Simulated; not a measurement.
# BaPd₂As₂: phonon dispersion

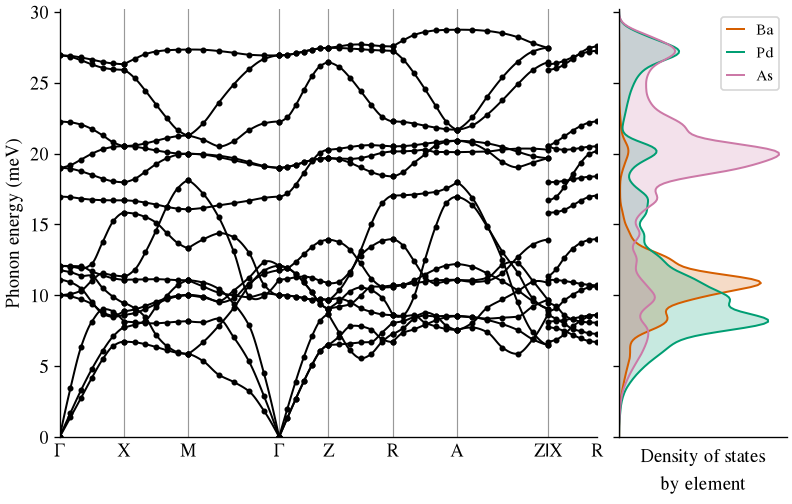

BaPd₂As₂ (space group P4/mmm, No. 123), a = 4.324 Å and c = 5.636 Å. The plot shows phonons computed with PBEsol by linear response on a 3 × 3 × 2 mesh of wavevectors (a plane-wave cutoff of 420 eV and 9 × 9 × 6 k-points), at the computed lattice constants. The density of states is smoothed a little. Dots mark the points of the path between which the lines are smooth curves.

With five atoms in the primitive cell there are 15 branches, three of them acoustic. Next to Γ, towards X, the slopes of the three acoustic branches are 1.7, 2.1 and 4.3 km/s; these are the speeds of sound in that direction. At 300 K the thermal energy kT corresponds to 25.9 meV; the harmonic heat capacity then reaches 97 % of the classical 3R per mole of atoms.

Run time: 71 s on 1 × NVIDIA GB200 (shared by up to 2 runs) with 16 threads of Arm Neoverse V2, shared host (DFPT phonons and electron-phonon coupling, PBEsol, BaAs2Pd2, 5 atoms, k-mesh 9×9×6, cutoff 420 eV, q-mesh 3×3×2, dense mesh 12×12×12).
